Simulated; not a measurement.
# AlN (F-43m): V_N, q = +3

One charge state (+3) of a vacancy in AlN (F-43m), run in a cell of 96 host atoms with 1 N taken out.

Main program and level: unnamed code; plane-wave PAW DFT, r2SCAN; relaxation and single points of a defect supercell at fixed charge in a uniform background.

## (1) The structure

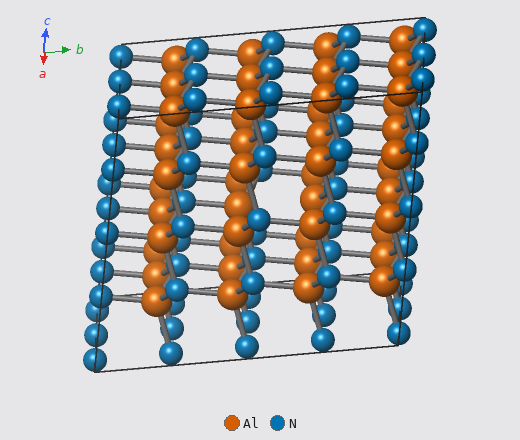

Start, viewed slightly off an axis; aluminium orange, nitrogen blue. Bonds to atoms that aren't drawn are left out. Some periodic images of atoms are drawn too.

The cell holds 95 atoms: 48 Al and 47 N. Its edges and angles: a = 9.269 Å, b = 12.359 Å, c = 12.359 Å, α = 60.0°, β = 60.0°, γ = 60.0°. It derives from AlN (space group F-43m). Nearest the centre at fractional (0.417, 0.562, 0.562): Al84 at 1.89 Å, Al54 at 1.89 Å, Al60 at 1.89 Å, Al53 at 1.89 Å, N61 at 3.09 Å, N30 at 3.09 Å, N55 at 3.09 Å, N24 at 3.09 Å. The cell carries charge +3.

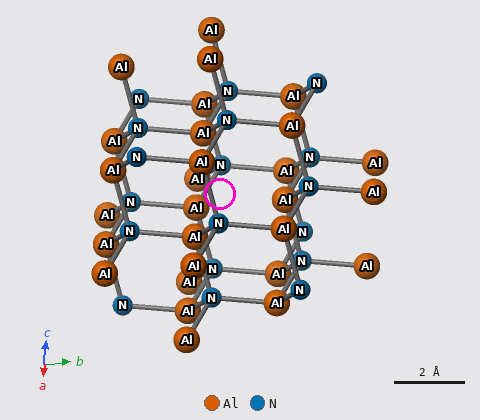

The atoms within 5 Å of the centre. A ring marks the centre wherever it is empty.

Screening for the image-charge correction: ε∞ = 4.64, ε0 = 8.51, computed on the host (DFPT, PBEsol, on the r2SCAN cell), and a cell off the functional's own equilibrium shifts the ionic part.

The cell's shortest repeat is 9.3 Å.

## (2) Relaxation, r2SCAN

Random displacements of about 0.05 Å break the site symmetry at the start, so that the relaxation can reach a distorted minimum if there is one. Forces are taken at one point at (¼, ¼, ¼). The cell holds 3 electrons fewer than the neutral one, with a uniform background that keeps it neutral on the whole.

A first try with fixed occupations did not converge (80 cycles in all, 1.7 min). This run has a Fermi–Dirac width of 0.01 eV.

The input, qp3.relax_smeared/input.yaml:

```yaml
crystal:
  lattice:
    - [0.0, 6.55418986, 6.55418986]
    - [8.73891982, 0.0, 8.73891982]
    - [8.73891982, 8.73891982, 0.0]
  atoms:
    - { symbol: Al, position: [0.0, 0.0, 0.0] }
    - { symbol: "N", position: [0.08333333, 0.0625, 0.0625] }
    - { symbol: Al, position: [0.0, 0.0, 0.25] }
    - { symbol: "N", position: [0.08333333, 0.0625, 0.3125] }
    - { symbol: Al, position: [0.0, 0.0, 0.5] }
    - { symbol: "N", position: [0.08333333, 0.0625, 0.5625] }
    - { symbol: Al, position: [0.0, 0.0, 0.75] }
    - { symbol: "N", position: [0.08333333, 0.0625, 0.8125] }
    - { symbol: Al, position: [0.0, 0.25, 0.0] }
    - { symbol: "N", position: [0.08333333, 0.3125, 0.0625] }
    - { symbol: Al, position: [0.0, 0.25, 0.25] }
    - { symbol: "N", position: [0.08333333, 0.3125, 0.3125] }
    - { symbol: Al, position: [0.0, 0.25, 0.5] }
    - { symbol: "N", position: [0.08333333, 0.3125, 0.5625] }
    - { symbol: Al, position: [0.0, 0.25, 0.75] }
    - { symbol: "N", position: [0.08333333, 0.3125, 0.8125] }
    - { symbol: Al, position: [0.0, 0.5, 0.0] }
    - { symbol: "N", position: [0.08333333, 0.5625, 0.0625] }
    - { symbol: Al, position: [0.0, 0.5, 0.25] }
    - { symbol: "N", position: [0.08333333, 0.5625, 0.3125] }
    - { symbol: Al, position: [0.0, 0.5, 0.5] }
    - { symbol: "N", position: [0.08333333, 0.5625, 0.5625] }
    - { symbol: Al, position: [0.0, 0.5, 0.75] }
    - { symbol: "N", position: [0.08333333, 0.5625, 0.8125] }
    - { symbol: Al, position: [0.0, 0.75, 0.0] }
    - { symbol: "N", position: [0.08333333, 0.8125, 0.0625] }
    - { symbol: Al, position: [0.0, 0.75, 0.25] }
    - { symbol: "N", position: [0.08333333, 0.8125, 0.3125] }
    - { symbol: Al, position: [0.0, 0.75, 0.5] }
    - { symbol: "N", position: [0.08333333, 0.8125, 0.5625] }
    - { symbol: Al, position: [0.0, 0.75, 0.75] }
    - { symbol: "N", position: [0.08333333, 0.8125, 0.8125] }
    - { symbol: Al, position: [0.33333333, 0.0, 0.0] }
    - { symbol: "N", position: [0.41666667, 0.0625, 0.0625] }
    - { symbol: Al, position: [0.33333333, 0.0, 0.25] }
    - { symbol: "N", position: [0.41666667, 0.0625, 0.3125] }
    - { symbol: Al, position: [0.33333333, 0.0, 0.5] }
    - { symbol: "N", position: [0.41666667, 0.0625, 0.5625] }
    - { symbol: Al, position: [0.33333333, 0.0, 0.75] }
    - { symbol: "N", position: [0.41666667, 0.0625, 0.8125] }
    - { symbol: Al, position: [0.33333333, 0.25, 0.0] }
    - { symbol: "N", position: [0.41666667, 0.3125, 0.0625] }
    - { symbol: Al, position: [0.33333333, 0.25, 0.25] }
    - { symbol: "N", position: [0.41666667, 0.3125, 0.3125] }
    - { symbol: Al, position: [0.33333333, 0.25, 0.5] }
    - { symbol: "N", position: [0.41666667, 0.3125, 0.5625] }
    - { symbol: Al, position: [0.33333333, 0.25, 0.75] }
    - { symbol: "N", position: [0.41666667, 0.3125, 0.8125] }
    - { symbol: Al, position: [0.33333333, 0.5, 0.0] }
    - { symbol: "N", position: [0.41666667, 0.5625, 0.0625] }
    - { symbol: Al, position: [0.33333333, 0.5, 0.25] }
    - { symbol: "N", position: [0.41666667, 0.5625, 0.3125] }
    - { symbol: Al, position: [0.33333333, 0.5, 0.5] }
    - { symbol: Al, position: [0.33333333, 0.5, 0.75] }
    - { symbol: "N", position: [0.41666667, 0.5625, 0.8125] }
    - { symbol: Al, position: [0.33333333, 0.75, 0.0] }
    - { symbol: "N", position: [0.41666667, 0.8125, 0.0625] }
    - { symbol: Al, position: [0.33333333, 0.75, 0.25] }
    - { symbol: "N", position: [0.41666667, 0.8125, 0.3125] }
    - { symbol: Al, position: [0.33333333, 0.75, 0.5] }
    - { symbol: "N", position: [0.41666667, 0.8125, 0.5625] }
    - { symbol: Al, position: [0.33333333, 0.75, 0.75] }
    - { symbol: "N", position: [0.41666667, 0.8125, 0.8125] }
    - { symbol: Al, position: [0.66666667, 0.0, 0.0] }
    - { symbol: "N", position: [0.75, 0.0625, 0.0625] }
    - { symbol: Al, position: [0.66666667, 0.0, 0.25] }
    - { symbol: "N", position: [0.75, 0.0625, 0.3125] }
    - { symbol: Al, position: [0.66666667, 0.0, 0.5] }
    - { symbol: "N", position: [0.75, 0.0625, 0.5625] }
    - { symbol: Al, position: [0.66666667, 0.0, 0.75] }
    - { symbol: "N", position: [0.75, 0.0625, 0.8125] }
    - { symbol: Al, position: [0.66666667, 0.25, 0.0] }
    - { symbol: "N", position: [0.75, 0.3125, 0.0625] }
    - { symbol: Al, position: [0.66666667, 0.25, 0.25] }
    - { symbol: "N", position: [0.75, 0.3125, 0.3125] }
    - { symbol: Al, position: [0.66666667, 0.25, 0.5] }
    - { symbol: "N", position: [0.75, 0.3125, 0.5625] }
    - { symbol: Al, position: [0.66666667, 0.25, 0.75] }
    - { symbol: "N", position: [0.75, 0.3125, 0.8125] }
    - { symbol: Al, position: [0.66666667, 0.5, 0.0] }
    - { symbol: "N", position: [0.75, 0.5625, 0.0625] }
    - { symbol: Al, position: [0.66666667, 0.5, 0.25] }
    - { symbol: "N", position: [0.75, 0.5625, 0.3125] }
    - { symbol: Al, position: [0.66666667, 0.5, 0.5] }
    - { symbol: "N", position: [0.75, 0.5625, 0.5625] }
    - { symbol: Al, position: [0.66666667, 0.5, 0.75] }
    - { symbol: "N", position: [0.75, 0.5625, 0.8125] }
    - { symbol: Al, position: [0.66666667, 0.75, 0.0] }
    - { symbol: "N", position: [0.75, 0.8125, 0.0625] }
    - { symbol: Al, position: [0.66666667, 0.75, 0.25] }
    - { symbol: "N", position: [0.75, 0.8125, 0.3125] }
    - { symbol: Al, position: [0.66666667, 0.75, 0.5] }
    - { symbol: "N", position: [0.75, 0.8125, 0.5625] }
    - { symbol: Al, position: [0.66666667, 0.75, 0.75] }
    - { symbol: "N", position: [0.75, 0.8125, 0.8125] }
  host:
    repeats: [3, 4, 4]
    atoms:
      - { symbol: Al, position: [0.0, 0.0, 0.0] }
      - { symbol: "N", position: [0.25, 0.25, 0.25] }
total_charge: 3
basis:
  ecutwfc: 500
  xc_grid: 2
hamiltonian:
  xc: r2scan
  pseudopotentials: { kind: paw, paw: { folder: soft_1 } }
kpoints:
  mp_grid: { grid: [1, 1, 1], shift: [0.25, 0.25, 0.25] }
scf:
  occupations: { method: fermi_dirac, width: 0.01 }
  max_iter: 80
output:
  forces: true
  charged_corrections:
    epsilon: 4.64
    static_epsilon: 8.51
    defect_position: [0.416667, 0.5625, 0.5625]
relax:
  f_tol: 0.02
  max_steps: 80
  random_displacement: { amplitude: 0.05, seed: 8313 }
checkpoint:
  write: "../qp3.relax_smeared.run"
  compress: false
  write_wavefunctions: true
  write_every: 100000
```

Command:

```console
$ dft run input.yaml --threads 4 --pin off --max-ram 15073MiB --backend cpu --events-out ev --progress --plain --runs-dir out
```

Numbers of over 12 decimals in the logs are rounded to 6 here.

The program printed:

```text
[... repeated set-up lines and file paths are left out, and long positions are rounded to six places ...]
Engine: dft, aarch64-unknown-linux-gnu
Pseudopotentials: kind: paw
Pseudopotential: Al, paw, valence charge 3, recommended cutoff 500 eV (meta_gga), soft_1/Al.paw
Pseudopotential: N, paw, valence charge 5, recommended cutoff 500 eV (meta_gga), soft_1/N.paw
Functional definition: r2SCAN
  parameter k0 = 0.174
  parameter k1 = 0.065
  parameter a1 = 4.9479
  exchange = r2scan_x(k0 = k0, k1 = k1, a1 = a1)
  correlation = r2scan_c
Crystal: 95 atoms, lattice volume = 1001.070 Å³
Basis set: ecut = 500 eV, 25403 PW (Γ), exchange–correlation on 144×192×192 points (8 copies of the dense FFT grid, shifted against one another)
Bands: 283, of which v1, the nominal top of the filled ones, is band 188 counted from 1 (187 counted from 0)
Symmetry: 1 space group operations
k-points: 1
Non-local potential: Al, projectors of the file, l = 0: 2, l = 1: 2, l = 2: 1
Non-local potential: N, projectors of the file, l = 0: 2, l = 1: 2, l = 2: 1
PAW form: soft (Blöchl's): semilocal exchange-correlation on the pseudo side does not see the compensation charge
PAW frozen core: Al, regenerated for the run's functional (the file was generated under x = pbe(κ = 0.804, μ = 0.219515), c = pbe(β = 0.066725))
PAW frozen core: N, regenerated for the run's functional (the file was generated under x = pbe(κ = 0.804, μ = 0.219515), c = pbe(β = 0.066725))
PAW one-centre angular grid: Al, 302 points (default); XC on 160 Gauss nodes
PAW one-centre angular grid: N, 302 points (default); XC on 160 Gauss nodes
Initial density: superposition of atomic densities (chi_scale 0.1, normalization cell, long waves kept (reshape's long-wave potential 0.18 eV rms))
Initial wavefunctions: pseudopotential atomic-orbital guess
Functional: x = r2scan, c = r2scan; τ floored in thin density (d = 2e-4 eV/Å³)
SCF iter   1: F=—  HF=-44255.496187 eV  |F-HF|=—  |Δ(HF+E_count)|=         —  Δρ=1.43e-1  dr2=2.68e2  dr2_τ=2.73e1  ethr=3.10e-3  ⟨swp⟩=6.0  Hψ=1224  notcnv=0  defer=37
preconditioner: auto → Resta (q_TF=auto, 2.317 Å⁻¹)  ε∞=3.3  [insulator: Δε(μ)=2.279 eV  Ē_g=15.166 eV  σ=0.010 eV  W_gap=1.00  n_scr=206 (ndim 8)  ℏωp=22.8 eV  f_vac=0.000  D(μ)=0.00/eV (n_scr^D=0)  ε∞_Penn≈3.3]
SCF iter   2: F=—  HF=-44190.544585 eV  |F-HF|=—  |Δ(HF+E_count)|=    6.50e1  Δρ=4.81e-2  dr2=1.80e1  dr2_τ=6.36e0  ethr=3.10e-3  ⟨swp⟩=3.0  Hψ=524  notcnv=0  defer=90
SCF iter   3: F=—  HF=-44194.475893 eV  |F-HF|=—  |Δ(HF+E_count)|=    3.93e0  Δρ=2.79e-2  dr2=6.11e0  dr2_τ=3.26e-1  ethr=3.10e-3  ⟨swp⟩=3.0  Hψ=470  notcnv=0  defer=90
SCF iter   4: F=—  HF=-44195.718530 eV  |F-HF|=—  |Δ(HF+E_count)|=    1.24e0  Δρ=2.09e-2  dr2=7.79e0  dr2_τ=4.79e-1  ethr=1.62e-3  ⟨swp⟩=3.0  Hψ=343  notcnv=0  defer=90
SCF iter   5: F=—  HF=-44195.264959 eV  |F-HF|=—  |Δ(HF+E_count)|=   4.54e-1  Δρ=1.08e-2  dr2=5.32e0  dr2_τ=5.45e-2  ethr=1.62e-3  ⟨swp⟩=2.0  Hψ=330  notcnv=0  defer=90
SCF iter   6: F=—  HF=-44195.119370 eV  |F-HF|=—  |Δ(HF+E_count)|=   1.46e-1  Δρ=8.57e-3  dr2=1.65e0  dr2_τ=6.05e-2  ethr=1.41e-3  ⟨swp⟩=3.0  Hψ=200  notcnv=0  defer=90
SCF iter   7: F=—  HF=-44194.989524 eV  |F-HF|=—  |Δ(HF+E_count)|=   1.30e-1  Δρ=7.79e-3  dr2=2.49e0  dr2_τ=2.85e-2  ethr=4.40e-4  ⟨swp⟩=2.0  Hψ=330  notcnv=0  defer=90
SCF iter   8: F=—  HF=-44194.914352 eV  |F-HF|=—  |Δ(HF+E_count)|=   7.52e-2  Δρ=4.31e-3  dr2=6.96e-1  dr2_τ=2.36e-3  ethr=4.40e-4  ⟨swp⟩=1.0  Hψ=193  notcnv=0  defer=90
SCF iter   9: F=—  HF=-44194.896711 eV  |F-HF|=—  |Δ(HF+E_count)|=   1.76e-2  Δρ=2.21e-3  dr2=8.80e-2  dr2_τ=3.30e-3  ethr=1.85e-4  ⟨swp⟩=1.0  Hψ=193  notcnv=0  defer=90
SCF iter  10: F=—  HF=-44194.894088 eV  |F-HF|=—  |Δ(HF+E_count)|=   2.62e-3  Δρ=1.49e-3  dr2=5.48e-2  dr2_τ=2.44e-3  ethr=2.34e-5  ⟨swp⟩=3.0  Hψ=315  notcnv=0  defer=90
SCF iter  11: F=—  HF=-44194.890649 eV  |F-HF|=—  |Δ(HF+E_count)|=   3.44e-3  Δρ=6.35e-4  dr2=8.58e-3  dr2_τ=2.08e-4  ethr=1.46e-5  ⟨swp⟩=1.0  Hψ=193  notcnv=0  defer=90
SCF iter  12: F=—  HF=-44194.890052 eV  |F-HF|=—  |Δ(HF+E_count)|=   5.96e-4  Δρ=5.31e-4  dr2=1.13e-2  dr2_τ=1.76e-4  ethr=2.28e-6  ⟨swp⟩=1.0  Hψ=283  notcnv=0  defer=90
SCF iter  13: F=—  HF=-44194.889776 eV  |F-HF|=—  |Δ(HF+E_count)|=   2.76e-4  Δρ=3.12e-4  dr2=3.81e-3  dr2_τ=5.72e-5  ethr=2.28e-6  ⟨swp⟩=1.0  Hψ=193  notcnv=0  defer=90
SCF iter  14: F=—  HF=-44194.889682 eV  |F-HF|=—  |Δ(HF+E_count)|=   9.35e-5  Δρ=1.45e-4  dr2=8.09e-4  dr2_τ=4.91e-6  ethr=1.01e-6  ⟨swp⟩=1.0  Hψ=193  notcnv=0  defer=90
SCF iter  15: F=—  HF=-44194.889667 eV  |F-HF|=—  |Δ(HF+E_count)|=   1.52e-5  Δρ=5.28e-5  dr2=6.25e-5  dr2_τ=2.33e-6  ethr=2.15e-7  ⟨swp⟩=1.0  Hψ=193  notcnv=0  defer=90
SCF iter  16: F=-44194.889660 eV  HF=-44194.889666 eV  |F-HF|=6.34e-6  |Δ(HF+E_count)|=   1.21e-6  Δρ=2.21e-5  dr2=9.12e-6  dr2_τ=4.69e-7  ethr=2.66e-9  ⟨swp⟩=2.0  Hψ=668  notcnv=0
SCF 1 converged in 16 iterations: F = -44194.889660 eV  dr2 = 9.12e-6
  greatest PAW one-centre occupation: 0.801 electrons in one spin orbital (limit 2), on the N atom at site 23 (counted from 0), in its partial waves of l = 0
relax step   1: F+E_penalty+E_count = -44194.88965968 eV  Δ(F+E_penalty+E_count) = +0.000e0 eV  max|allowed force component| = 2.050e0 eV/Å  Δτ_max = 0.0000 Å  (16 SCF iters, dr2 threshold 1.00e-5 eV, accepted)
[... the SCF cycles and remarks between the steps are left out from here to the last step ...]
relax step   2: F+E_penalty+E_count = -44197.10276819 eV  Δ(F+E_penalty+E_count) = -2.213e0 eV  max|allowed force component| = 1.548e0 eV/Å  Δτ_max = 0.1295 Å  (13 SCF iters, dr2 threshold 1.00e-4 eV, accepted)
relax step   3: F+E_penalty+E_count = -44199.08666729 eV  Δ(F+E_penalty+E_count) = -1.984e0 eV  max|allowed force component| = 9.463e-1 eV/Å  Δτ_max = 0.1945 Å  (7 SCF iters, dr2 threshold 1.00e-4 eV, accepted)
relax step   4: F+E_penalty+E_count = -44199.41546001 eV  Δ(F+E_penalty+E_count) = -3.288e-1 eV  max|allowed force component| = 5.845e-1 eV/Å  Δτ_max = 0.2000 Å  (5 SCF iters, dr2 threshold 1.00e-4 eV, accepted)
relax step   5: F+E_penalty+E_count = -44199.57523969 eV  Δ(F+E_penalty+E_count) = -1.598e-1 eV  max|allowed force component| = 6.025e-2 eV/Å  Δτ_max = 0.0461 Å  (5 SCF iters, dr2 threshold 1.00e-4 eV, accepted)
relax step   6: F+E_penalty+E_count = -44199.57524265 eV  Δ(F+E_penalty+E_count) = -2.955e-6 eV  max|allowed force component| = 6.021e-2 eV/Å  Δτ_max = 0.0000 Å  (4 SCF iters, accepted)
SCF iter   1: F=—  HF=-44199.578059 eV  |F-HF|=—  |Δ(HF+E_count)|=         —  Δρ=2.73e-4  dr2=1.14e-3  dr2_τ=2.57e-3  ethr=2.53e-6  ⟨swp⟩=5.0  Hψ=795  notcnv=0  defer=87
SCF iter   2: F=—  HF=-44199.577826 eV  |F-HF|=—  |Δ(HF+E_count)|=   2.33e-4  Δρ=1.45e-4  dr2=2.82e-4  dr2_τ=5.72e-6  ethr=3.04e-7  ⟨swp⟩=3.0  Hψ=467  notcnv=0  defer=87
SCF iter   3: F=—  HF=-44199.577768 eV  |F-HF|=—  |Δ(HF+E_count)|=   5.82e-5  Δρ=4.45e-5  dr2=2.06e-5  dr2_τ=3.40e-6  ethr=7.50e-8  ⟨swp⟩=2.0  Hψ=337  notcnv=0  defer=87
SCF iter   4: F=—  HF=-44199.577256 eV  |F-HF|=—  |Δ(HF+E_count)|=   5.12e-4  Δρ=1.57e-5  dr2=2.97e-6  dr2_τ=2.75e-7  ethr=5.48e-9  ⟨swp⟩=2.0  Hψ=382  notcnv=0  defer=87
SCF iter   5: F=—  HF=-44199.577256 eV  |F-HF|=—  |Δ(HF+E_count)|=   2.47e-7  Δρ=3.83e-6  dr2=2.53e-7  dr2_τ=1.76e-8  ethr=7.89e-10  ⟨swp⟩=2.0  Hψ=333  notcnv=0  defer=87
SCF iter   6: F=-44199.577256 eV  HF=-44199.577256 eV  |F-HF|=1.73e-8  |Δ(HF+E_count)|=   1.03e-8  Δρ=1.72e-6  dr2=3.49e-8  dr2_τ=4.33e-9  ethr=2.66e-11  ⟨swp⟩=3.0  Hψ=663  notcnv=0
SCF 7 converged in 6 iterations: F = -44199.577256 eV  dr2 = 3.49e-8
relax step   7: F+E_penalty+E_count = -44199.57725630 eV  Δ(F+E_penalty+E_count) = -2.014e-3 eV  max|allowed force component| = 1.856e-2 eV/Å  Δτ_max = 0.0063 Å  (6 SCF iters, accepted)
NSCF: frozen V_eff on 1 k-points
the band table was solved once a step of the walk had ended and its energy, with any forces and stress, was formed, with the checks that follow a solve (1400 applications of the Hamiltonian). They found nothing against the state; [...]
iter 1 solved again at ethr=9.27e-12 eV; its pass at ethr=3.10e-3 eV (dr2=3.49e-8 eV) is discarded
SCF iter   1: F=—  HF=-44199.577256 eV  |F-HF|=—  |Δ(HF+E_count)|=         —  Δρ=1.71e-6  dr2=3.47e-8  dr2_τ=4.31e-9  ethr=9.27e-12  ⟨swp⟩=1.0  Hψ=787  notcnv=0
SCF iter   2: F=-44199.577256 eV  HF=-44199.577256 eV  |F-HF|=2.18e-11  |Δ(HF+E_count)|=   4.44e-9  Δρ=5.88e-7  dr2=6.32e-9  dr2_τ=7.11e-10  ethr=9.23e-12  ⟨swp⟩=3.0  Hψ=648  notcnv=0
SCF 8 converged in 2 iterations: F = -44199.577256 eV  dr2 = 6.32e-9
NSCF: frozen V_eff on 1 k-points
the band table was solved once a step of the walk had ended and its energy, with any forces and stress, was formed, with the checks that follow a solve (1013 applications of the Hamiltonian). They found nothing against the state; [...]
SCF converged after 2 iterations
Free energy (F): -44199.577256 eV
Harris-Foulkes:  -44199.577256 eV  (|F-HF|=2.18e-11)
Internal energy: -44199.577256 eV  (E = F + TS)
E sigma→0 (E₀):  -44199.577256 eV
Fermi energy:    7.631260 eV
--- Per-component energies (eV) ---
  E_band       = 500.234222
  E_kinetic    = 7397.727835
  E_local      = -10345.892497  (includes V_loc(G=0)·N_el)
  E_nonlocal   = 2057.636407
  E_hartree    = 3891.784909
  E_xc         = -4531.475764
  E_vxc        = -5530.152292  (∫ρ·V_xc dr)
  E_paw        = -28907.304392  (= ΣΔE_a)
  E_vpaw       = -1157.540272  (= ΣTr[D̂ρ^β])
  E_aug_tail   = -0.000368  (compensation charges beyond the density's cutoff)
  E_vtau       = 294.884890  (kinetic-family band-sum trace: ∫τ·v_τ [+ j·A + Jᵃ·Aᵃ] dr)
  E_ewald      = -13757.778652
  E_core_change = -4.274734  (= ΣΔE_core)
  E_smearing   = -0.000000  (= −TS)
  E_closure    = -0.000000  (closes the sum)
  E_deformation_potential = 51.265369  (in the stress; not in F)
  Σ components = -44199.577256   (vs F -44199.577256, Δ=0.00e0)
--- Forces (eV/Å), atoms counted from 1 ---
  atom   1  Al    -0.00813625     0.00622348    -0.00068964
  atom   2  N      0.01153723    -0.00090424     0.00108542
  [... 21 atoms left out ...]
  atom  24  N     -0.00820800    -0.00498893     0.00638564
  [... 5 atoms left out ...]
  atom  30  N     -0.00984192     0.00440473    -0.00204930
  [... 17 atoms left out ...]
  atom  48  N     -0.00092268    -0.00502954     0.00560246
  [... 4 atoms left out ...]
  atom  53  Al     0.00296626     0.01207190     0.00265986
  atom  54  Al     0.01077586    -0.00939717     0.00119487
  atom  55  N     -0.00873615    -0.00266903     0.00375214
  [... 4 atoms left out ...]
  atom  60  Al     0.01148697     0.00700470    -0.00462917
  atom  61  N     -0.01156827    -0.00266467    -0.00868963
  [... 22 atoms left out ...]
  atom  84  Al     0.01028703    -0.00431352     0.00609957
  atom  85  N     -0.00384808    -0.00243872    -0.00140042
  [... 10 atoms left out ...]
  max |Σ_I F_I| component: 2.87e-2 eV/Å
--- Charged-cell corrections in eV (Makov–Payne, q = +3.000 e, ε = 8.510) ---
  F (periodic)     = -44199.577256  (uncorrected; the corrections below are reported, never added to it)
  E_corr1          = +2.168575  (monopole, q²α_M/2εL)
  F Makov-Payne    = -44197.408681  (F + E_corr1; no measured alignment; for a localised charge, not one spread in a band: unchecked)
  no potential alignment in this run, which stands beside a crystal: run the host's input off dft write-host-input, and read the two finished runs by dft place-levels (neither reads a slab, a wire or a sheet, whose cell leaves a vacuum)
--- Band table (eV) ---
  k-point 0: bands = ["-9.0796", "-8.5638", "-8.4036", "-8.3968", [... 275 left out ...] "18.2513", "18.3614", "18.3827", "18.4054"]
--- Relaxed structure (7 steps of the walk, 7 accepted, 0 SCFs on fresh bases) ---
  F+E_penalty+E_count = -44199.57725630 eV   max|allowed force component| = 1.856e-2 eV/Å
  atoms:
    - { symbol: Al, position: [0.000101, -0.000171, 0.000240] }
    - { symbol: N, position: [0.083545, 0.062279, 0.062713] }
    [... 21 atoms left out ...]
    - { symbol: N, position: [0.081508, 0.562985, 0.812880] }
    [... 5 atoms left out ...]
    - { symbol: N, position: [0.081436, 0.812417, 0.563497] }
    [... 17 atoms left out ...]
    - { symbol: N, position: [0.417683, 0.311225, 0.812425] }
    [... 4 atoms left out ...]
    - { symbol: Al, position: [0.316512, 0.486140, 0.486504] }
    - { symbol: Al, position: [0.314531, 0.485723, 0.792322] }
    - { symbol: N, position: [0.417643, 0.563030, 0.812372] }
    [... 4 atoms left out ...]
    - { symbol: Al, position: [0.314434, 0.791925, 0.486225] }
    - { symbol: N, position: [0.417643, 0.811987, 0.563490] }
    [... 22 atoms left out ...]
    - { symbol: Al, position: [0.720743, 0.485524, 0.486016] }
    - { symbol: N, position: [0.748186, 0.562917, 0.563335] }
    [... 10 atoms left out ...]
```

Wall time 2.7 min (4 threads of Arm Neoverse V2, shared host); peak memory 2.5 GiB; 11 min of CPU time.

[end of part 1 of 2]

[Logs are printed without paths, hosts, clocks, repeated set-up lines and the standing remarks that a program may print on its own settings, such as how far it seeks lower states.]

[Hosts, paths, dates, database ids (printed as entryN), source tags and the programs' standing remarks are cut or masked in the printed files.]

[A defect's name tells the site on which it was built; relaxed atoms can leave that site.]

[For some hosts the program warned that the k-mesh of the response run may be too coarse for force constants and the static dielectric constant; such warnings are not shown here.]
